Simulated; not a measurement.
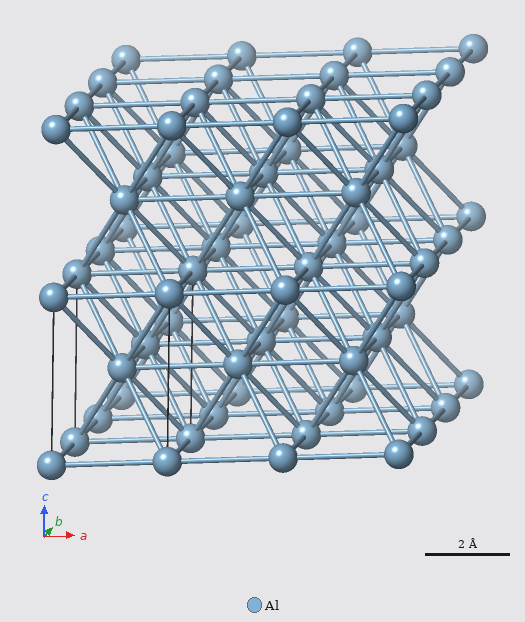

Fig. 1: The input geometry (ball-and-stick view of the reduced cell, repeated 3 × 3 × 2, seen slightly off an axis).

Single-point calculation of Al

System: Al (2 atoms in the cell).
Method: DFT, PBE, plane waves, PAW, no spin polarisation.

The structure derives from a Materials Project entry.

### Input
```yaml
crystal:
  lattice:
    - [3.8679377439, 4.5732e-06, -0.0045247147]
    - [6.4674e-06, 5.4700825828, 0.0110573]
    - [-1.9357292838, 1.3705631387, 1.5054097918]
  atoms:
    - { symbol: Al, position: [0.0, 0.5, 0.0] }
    - { symbol: Al, position: [0.0, 0.0, 0.0] }
kpoints:
  mp_grid: { grid: [9, 7, 22] }
hamiltonian:
  xc: pbe
scf:
  occupations: { method: gaussian, width: 0.1 }
output:
  forces: true
  eigenvalues: true
  stress: true
accuracy: medium
```

Machine: 4 threads of Arm Neoverse V1, 24 GiB of memory available, shared host.

Command:
```bash
dft run input.yaml --threads 4 --pin off --max-ram 8192MiB --backend cpu --events-out ev --progress --plain --runs-dir out
```

### Log
```
Engine: dft, aarch64-unknown-linux-gnu
Pseudopotentials: kind: paw
Pseudopotential: Al, paw, valence charge 3, recommended cutoff 420 eV (normal), Al.paw
Functional definition: PBE
  parameter kappa = 0.804
  parameter beta = 0.06672455060314922
  exchange = pbe_x(kappa = kappa, mu = beta*pi^2/3)
  correlation = pbe_c(beta = beta)
Crystal: 2 atoms, lattice volume = 31.745 Å³
Basis set: ecut = 420 eV, 615 PW (Γ), exchange–correlation on 54×80×40 points (8 copies of the dense FFT grid, shifted against one another)
Bands: 7, of which v1, the nominal top of the filled ones, is band 3 counted from 1 (2 counted from 0)
Symmetry: 4 space group operations
Space group: P-1 (ITA 2), of the structure as read, at distance tolerance 3.2e-5 Å
k-points: 694 of 1386
Non-local potential: Al, projectors of the file, l = 0: 2, l = 1: 2, l = 2: 1
PAW form: soft (Blöchl's): semilocal exchange-correlation on the pseudo side does not see the compensation charge
PAW one-centre angular grid: Al, 110 points (default); XC on 64 Gauss nodes
Initial density: superposition of atomic densities (neutral atoms: chi_scale 0, normalization atom), corrected by the library's trained network
Initial wavefunctions: pseudopotential atomic-orbital guess
Functional: x = pbe(κ = 0.804, μ = 0.2195149727645171), c = pbe(β = 0.06672455060314922)
SCF iter   1: F=—  HF=-1074.963346 eV  |F-HF|=—  |Δ(HF+E_count)|=         —  Δρ=7.98e-4  dr2=1.68e-4  ethr=1.77e-3  ⟨swp⟩=5.1  Hψ=38574  notcnv=0
preconditioner: auto → none  [metal: Δε(μ)=0.009 eV  Ē_g=9.218 eV  σ=0.100 eV  W_gap=0.05  n_scr=2 (ndim 8)  ℏωp=16.1 eV  f_vac=0.000  D(μ)=0.60/eV (n_scr^D=2)  sad-step TF]
SCF iter   2: F=—  HF=-1074.963412 eV  |F-HF|=—  |Δ(HF+E_count)|=   6.59e-5  Δρ=4.84e-4  dr2=6.57e-5  ethr=2.79e-6  ⟨swp⟩=1.6  Hψ=11049  notcnv=0
SCF iter   3: F=—  HF=-1074.963419 eV  |F-HF|=—  |Δ(HF+E_count)|=   6.60e-6  Δρ=2.90e-5  dr2=1.57e-7  ethr=1.10e-6  ⟨swp⟩=1.9  Hψ=6274  notcnv=0
iter 4 did not close the SCF: its close was put off for the readings that it lacked (scf_convergence_deferred on its scf_iter line)
SCF iter   4: F=-1074.963419 eV  HF=-1074.963419 eV  |F-HF|=7.31e-9  |Δ(HF+E_count)|=   1.74e-7  Δρ=5.79e-6  dr2=5.88e-9  ethr=2.61e-9  ⟨swp⟩=1.6  Hψ=5505  notcnv=0
iter 5 did not close the SCF: its close was put off for the readings that it lacked (scf_convergence_deferred on its scf_iter line)
SCF iter   5: F=-1074.963419 eV  HF=-1074.963419 eV  |F-HF|=3.64e-12  |Δ(HF+E_count)|=   7.63e-9  Δρ=3.34e-7  dr2=2.66e-11  ethr=9.80e-11  ⟨swp⟩=2.0  Hψ=6741  notcnv=0
SCF iter   6: F=-1074.963419 eV  HF=-1074.963419 eV  |F-HF|=6.82e-13  |Δ(HF+E_count)|=  1.82e-12  Δρ=3.47e-8  dr2=3.73e-13  ethr=1.00e-12  ⟨swp⟩=1.4  Hψ=13451  notcnv=0
SCF 1 converged in 6 iterations: F = -1074.963419 eV  dr2 = 3.73e-13
  greatest PAW one-centre occupation: 0.449 electrons in one spin orbital (limit 2), on the Al atom at site 1 (counted from 0), in its partial waves of l = 0
SCF converged after 6 iterations
Free energy (F): -1074.963419 eV
Harris-Foulkes:  -1074.963419 eV  (|F-HF|=6.82e-13)
Internal energy: -1074.960421 eV  (E = F + TS)
E sigma→0 (E₀):  -1074.961920 eV
Entropy (-TS):   -0.002998 eV (-1.499 meV/atom)
Fermi energy:    8.341754 eV
--- Per-component energies (eV) ---
  E_band       = 22.884994
  E_kinetic    = 46.807497
  E_local      = 20.762298  (includes V_loc(G=0)·N_el)
  E_nonlocal   = 20.890285
  E_hartree    = 0.254732
  E_xc         = -80.004122
  E_vxc        = -58.614179  (∫ρ·V_xc dr)
  E_paw        = -934.848452  (= ΣΔE_a)
  E_vpaw       = -7.470367  (= ΣTr[D̂ρ^β])
  E_aug_tail   = -0.000004  (compensation charges beyond the density's cutoff)
  E_ewald      = -148.822654
  E_smearing   = -0.002998  (= −TS)
  E_closure    = 0.000000  (closes the sum)
  Σ components = -1074.963419   (vs F -1074.963419, Δ=0.00e0)
--- Forces (eV/Å), atoms counted from 1 ---
  atom   1  Al    -0.00000000     0.00000000     0.00000000
  atom   2  Al    -0.00000000     0.00000000    -0.00000000
  max |Σ_I F_I| component: 3.94e-31 eV/Å
--- Stress (GPa, compression-positive) ---
        5.759368      -0.118078      -0.045669
       -0.118078       6.411350       0.009630
       -0.045669       0.009630       0.004087
  P = ⅓ Tr σ = 4.0583 GPa (40.583 kbar)
--- Band table (eV; the first three rows and the last of 694) ---
  k-point 0: bands = ["-3.0477", "5.1550", "6.5058", "13.7936", "14.2974", "14.6188", "18.0613"]
  k-point 1: bands = ["-2.9121", "4.3738", "7.5341", "12.7876", "14.2530", "15.5528", "17.9997"]
  k-point 2: bands = ["-2.5060", "3.3943", "9.2524", "11.8118", "13.5671", "15.7830", "17.2672"]
  k-point 693: bands = ["1.8980", "2.5034", "5.2986", "6.2784", "16.3348", "18.1201", "18.4227"]
```

### Summary

- outcome: converged
- space group (tolerance 0.01 Å): C2/m (12)
- electrons treated: 6
- free energy: −1074.9634 eV
- Fermi energy: 8.342 eV
- gap on the k-point mesh: none (metallic)
- pressure: 4.06 GPa
- largest force (length of the vector): under 0.001 eV/Å
- wall time: 2.8 s (CPU time 10 s)
- peak memory: 0.46 GiB

### Remarks

Settings chosen away from the usual ones: accuracy set to medium; basis.ecutwfc removed.
